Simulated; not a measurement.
**Single-point calculation of PtSe₂**

System: PtSe₂ (P-3m1, 3 atoms in the cell).
Method: DFT, PBE, plane waves, PAW, Ueff = 20 eV on Pt d, no spin polarisation.

The structure derives from a Materials Project entry. Some settings of this run were made unusual or wrong on purpose. Figures and captions count atoms from 1; the log counts them from 0 in places.

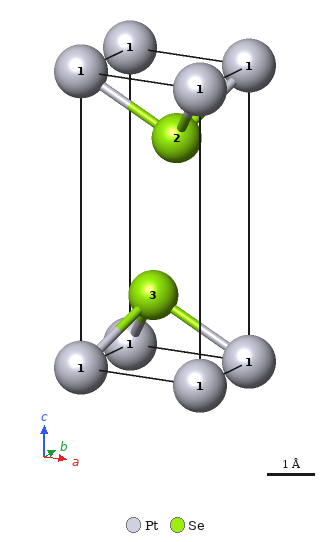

The structure (ball-and-stick view of the cell of the calculation, seen slightly off an axis; atoms are numbered from 1 in the order of the input).

**Input file**
```yaml
crystal:
  lattice:
    - [3.6765282961, 0.0, 0.0]
    - [-1.838264148, 3.1839669021, 0.0]
    - [0.0, 0.0, 6.3713059537]
  atoms:
    - { symbol: Pt, position: [0.0, 0.0, 0.0] }
    - { symbol: Se, position: [0.6666666667, 0.3333333333, 0.7884682947] }
    - { symbol: Se, position: [0.3333333333, 0.6666666667, 0.2115317053] }
basis:
  ecutwfc: 420
kpoints:
  mp_grid: { grid: [12, 12, 4] }
hamiltonian:
  xc: pbe
  hubbard: { sites: [{ species: Pt, l: d, u_eff: 20.0 }] }
scf:
  occupations: { method: gaussian, width: 0.02 }
  max_iter: 50
output:
  forces: true
  eigenvalues: true
  stress: true
```

Machine: 1 thread of Intel Xeon @ 2.70GHz, 189 GiB of memory available, shared host.

Launched with:
```bash
dft run input.yaml --threads 1 --pin off --max-ram 2560MiB --backend cpu --events-out ev --progress --plain --runs-dir out
```

**What the program printed**
```
Pt: projections on atomic orbitals take those of the free atom [Kr 4d10 4f14] 5s2 5p6 5d9 6s1, of charge +0.00 (hamiltonian.pseudopotentials.projection_atoms); the dataset's partial waves leave at most 9.1e-5 of an orbital's norm unspanned inside its sphere
Se: projections on atomic orbitals take those of the free atom [Ar] 3d10 4s2 4p4, of charge +0.00 (hamiltonian.pseudopotentials.projection_atoms); the dataset's partial waves leave at most 2.3e-6 of an orbital's norm unspanned inside its sphere
Engine: dft, x86_64-unknown-linux-gnu
Pseudopotentials: kind: paw
Pseudopotential: Pt, paw, valence charge 18, recommended cutoff 420 eV (normal), Pt.paw
Pseudopotential: Se, paw, valence charge 16, recommended cutoff 420 eV (normal), Se.paw
Functional definition: PBE
  parameter kappa = 0.804
  parameter beta = 0.06672455060314922
  exchange = pbe_x(kappa = kappa, mu = beta*pi^2/3)
  correlation = pbe_c(beta = beta)
Crystal: 3 atoms, lattice volume = 74.582 Å³
Basis set: ecut = 420 eV, 1485 PW (Γ), exchange–correlation on 50×50×90 points (8 copies of the dense FFT grid, shifted against one another)
Bands: 30, of which v1, the nominal top of the filled ones, is band 25 counted from 1 (24 counted from 0)
Symmetry: 12 space group operations
Space group: P-3m1 (ITA 164), of the structure as read, at distance tolerance 4.2e-5 Å
k-points: 69 of 576
Non-local potential: Pt, projectors of the file, l = 0: 3, l = 1: 2, l = 2: 2, l = 3: 1
Non-local potential: Se, projectors of the file, l = 0: 2, l = 1: 2, l = 2: 3, l = 3: 1
PAW form: soft (Blöchl's): semilocal exchange-correlation on the pseudo side does not see the compensation charge
PAW one-centre angular grid: Pt, 590 points (default); XC on 64 Gauss nodes
PAW one-centre angular grid: Se, 590 points (default); XC on 64 Gauss nodes
Initial density: superposition of atomic densities (chi_scale 0.1, normalization cell, long waves of neutral atoms under a Hubbard term (reshape's long-wave potential 0.06 eV rms, cloud 2.56 Å wide))
Initial wavefunctions: pseudopotential atomic-orbital guess
Functional: x = pbe(κ = 0.804, μ = 0.2195149727645171), c = pbe(β = 0.06672455060314922)
SCF iter   1: F=—  HF=-23455.694558 eV  |F-HF|=—  |Δ(HF+E_count)|=         —  Δρ=5.43e-2  dr2=5.57e0  ethr=3.10e-3  ⟨swp⟩=6.0  Hψ=7839  notcnv=0
preconditioner: auto → LDOS  [metal: Δε(μ)=0.012 eV  Ē_g=12.612 eV  σ=0.020 eV  W_gap=0.31  n_scr=22 (ndim 8)  ℏωp=20.2 eV  f_vac=0.184  D(μ)=1.05/eV (n_scr^D=2)  β→1.0]
SCF iter   2: F=—  HF=-23457.350171 eV  |F-HF|=—  |Δ(HF+E_count)|=    1.66e0  Δρ=9.72e-2  dr2=1.15e1  ethr=3.10e-3  ⟨swp⟩=3.5  Hψ=5034  notcnv=0  defer=65
preconditioner: auto → Resta (q_TF=auto, 2.552 Å⁻¹)  ε∞=4.1  [insulator: Δε(μ)=0.477 eV  Ē_g=11.373 eV  σ=0.020 eV  W_gap=1.00  n_scr=22 (ndim 8)  ℏωp=20.2 eV  f_vac=0.214  D(μ)=0.00/eV (n_scr^D=0)  ε∞_Penn≈4.1  β→0.5]
SCF iter   3: F=—  HF=-23454.795256 eV  |F-HF|=—  |Δ(HF+E_count)|=    2.55e0  Δρ=3.33e-2  dr2=9.22e-1  ethr=3.10e-3  ⟨swp⟩=3.0  Hψ=3945  notcnv=0  defer=68
SCF iter   4: F=—  HF=-23454.607378 eV  |F-HF|=—  |Δ(HF+E_count)|=   1.88e-1  Δρ=3.99e-3  dr2=1.61e-2  ethr=1.84e-3  ⟨swp⟩=2.0  Hψ=4434  notcnv=0  defer=68
SCF iter   5: F=—  HF=-23454.614014 eV  |F-HF|=—  |Δ(HF+E_count)|=   6.64e-3  Δρ=2.87e-3  dr2=8.20e-3  ethr=3.23e-5  ⟨swp⟩=2.2  Hψ=3020  notcnv=0  defer=68
SCF iter   6: F=—  HF=-23454.618933 eV  |F-HF|=—  |Δ(HF+E_count)|=   4.92e-3  Δρ=4.38e-4  dr2=1.70e-4  ethr=1.64e-5  ⟨swp⟩=2.3  Hψ=3007  notcnv=0  defer=68
SCF iter   7: F=—  HF=-23454.618803 eV  |F-HF|=—  |Δ(HF+E_count)|=   1.30e-4  Δρ=1.94e-4  dr2=2.89e-5  ethr=3.40e-7  ⟨swp⟩=2.0  Hψ=3497  notcnv=0  defer=68
SCF iter   8: F=—  HF=-23454.618817 eV  |F-HF|=—  |Δ(HF+E_count)|=   1.39e-5  Δρ=5.29e-5  dr2=4.40e-6  ethr=5.78e-8  ⟨swp⟩=2.3  Hψ=2990  notcnv=0  defer=68
SCF iter   9: F=—  HF=-23454.618821 eV  |F-HF|=—  |Δ(HF+E_count)|=   3.88e-6  Δρ=1.98e-5  dr2=5.78e-7  ethr=8.79e-9  ⟨swp⟩=2.0  Hψ=2702  notcnv=0  defer=68
SCF iter  10: F=-23454.618821 eV  HF=-23454.618821 eV  |F-HF|=9.28e-9  |Δ(HF+E_count)|=   4.81e-7  Δρ=1.75e-6  dr2=2.84e-9  ethr=2.00e-10  ⟨swp⟩=11.0  Hψ=9026  notcnv=0
SCF 1 converged in 10 iterations: F = -23454.618821 eV  dr2 = 2.84e-9
  greatest PAW one-centre occupation: 1.000 electrons in one spin orbital (limit 2), on the Pt atom at site 0 (counted from 0), in its partial waves of l = 0
```

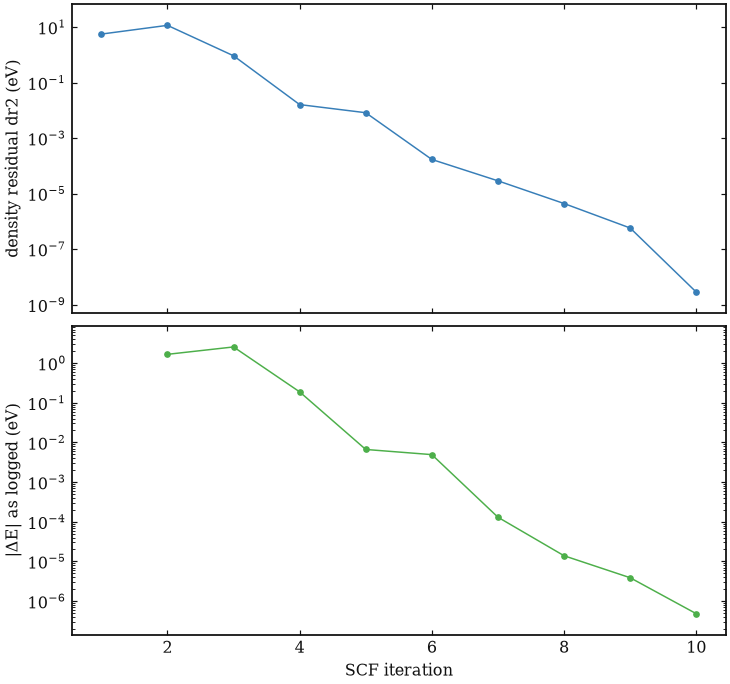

Convergence of the self-consistent field: density residual dr2 and size of the energy change against the SCF iteration. The residual comes down, with one marked jump up, by a factor of about 2, at step 2.

```
SCF converged after 10 iterations
Free energy (F): -23454.618821 eV
Harris-Foulkes:  -23454.618821 eV  (|F-HF|=9.28e-9)
Internal energy: -23454.618668 eV  (E = F + TS)
E sigma→0 (E₀):  -23454.618745 eV
Entropy (-TS):   -0.000154 eV (-0.051 meV/atom)
Fermi energy:    8.777276 eV
--- Per-component energies (eV) ---
  E_band       = -1166.228114
  E_kinetic    = 884.830569
  E_local      = -8834.621268  (includes V_loc(G=0)·N_el)
  E_nonlocal   = -983.526667
  E_hartree    = 4104.474059
  E_xc         = -470.415249
  E_vxc        = -499.466829  (∫ρ·V_xc dr)
  E_hubbard    = 5.479336  (on-site DFT+U / exact-exchange correction)
  E_vhub       = -82.739495  (the Hubbard potential's part of the band-sum identity)
  E_paw        = -13282.376408  (= ΣΔE_a)
  E_vpaw       = 140.349376  (= ΣTr[D̂ρ^β])
  E_aug_tail   = -0.000980  (compensation charges beyond the density's cutoff)
  E_ewald      = -4878.462060
  E_smearing   = -0.000154  (= −TS)
  E_closure    = -0.000000  (closes the sum)
  Σ components = -23454.618821   (vs F -23454.618821, Δ=0.00e0)
--- Forces (eV/Å), atoms counted from 1 ---
  atom   1  Pt     0.00000000    -0.00000000     0.00000000
  atom   2  Se    -0.00000000     0.00000000    -0.58653324
  atom   3  Se     0.00000000    -0.00000000     0.58653324
  max |Σ_I F_I| component: 4.63e-18 eV/Å
--- Stress (GPa, compression-positive) ---
        7.772296       0.000000       0.000000
        0.000000       7.772296      -0.000000
        0.000000      -0.000000       3.226348
  P = ⅓ Tr σ = 6.2570 GPa (62.570 kbar)
--- Band table (eV; the first three rows and the last of 69) ---
  k-point 0: bands = ["-85.8069", "-40.2781", "-40.2781", "-40.2512", "-39.2062", "-39.2062", "-39.1990", "-39.1990", "-39.1947", "-39.1947", "-39.1881", "-39.1850", "-39.1834", "-39.1834", "-5.3962", "-3.7303", "-1.9971", "-1.6463", "-1.6463", "0.3463", "0.3463", "5.4443", "8.5864", "8.7810", "8.7810", "10.8219", "10.8219", "13.4784", "14.5462", "17.8870"]
  k-point 1: bands = ["-85.8069", "-40.2781", "-40.2781", "-40.2512", "-39.2062", "-39.2062", "-39.1990", "-39.1990", "-39.1947", "-39.1947", "-39.1881", "-39.1851", "-39.1834", "-39.1834", "-5.3676", "-3.8060", "-1.9460", "-1.6466", "-1.6466", "0.3471", "0.3471", "5.7486", "7.9613", "8.7541", "8.7541", "10.8799", "10.8799", "14.2399", "14.6730", "17.7826"]
  k-point 2: bands = ["-85.8069", "-40.2781", "-40.2781", "-40.2512", "-39.2062", "-39.2062", "-39.1990", "-39.1990", "-39.1946", "-39.1946", "-39.1881", "-39.1851", "-39.1834", "-39.1834", "-5.3372", "-3.8803", "-1.8970", "-1.6470", "-1.6470", "0.3479", "0.3479", "6.3089", "7.1401", "8.7284", "8.7284", "10.9374", "10.9374", "14.7287", "15.4803", "16.5135"]
  k-point 68: bands = ["-85.8064", "-40.2853", "-40.2853", "-40.2556", "-39.2036", "-39.2032", "-39.2032", "-39.1988", "-39.1931", "-39.1876", "-39.1876", "-39.1862", "-39.1862", "-39.1858", "-4.6936", "-4.6936", "-1.5772", "-1.5772", "-1.0520", "2.1797", "2.1797", "4.2263", "6.3177", "6.3182", "6.3182", "9.9956", "9.9956", "15.9561", "16.2107", "16.2107"]
Occupation matrices written to [file]
```

**Outcome**

| quantity | value |
| --- | --- |
| outcome | converged |
| space group (tolerance 0.01 Å) | P-3m1 (164) |
| electrons treated | 50 |
| free energy | −23454.6188 eV |
| Fermi energy | 8.777 eV |
| gap on the k-point mesh | none (metallic) |
| pressure | 6.26 GPa |
| largest force (length of the vector) | 0.587 eV/Å |
| wall time | 12 s |
| peak memory | 0.52 GiB |

This input holds a deliberate fault: an enormous or negative U (`hamiltonian.hubbard`). Such a U drives the occupations to unphysical values. The run converged all the same; its numbers are those of the faulty input and shouldn't be used.
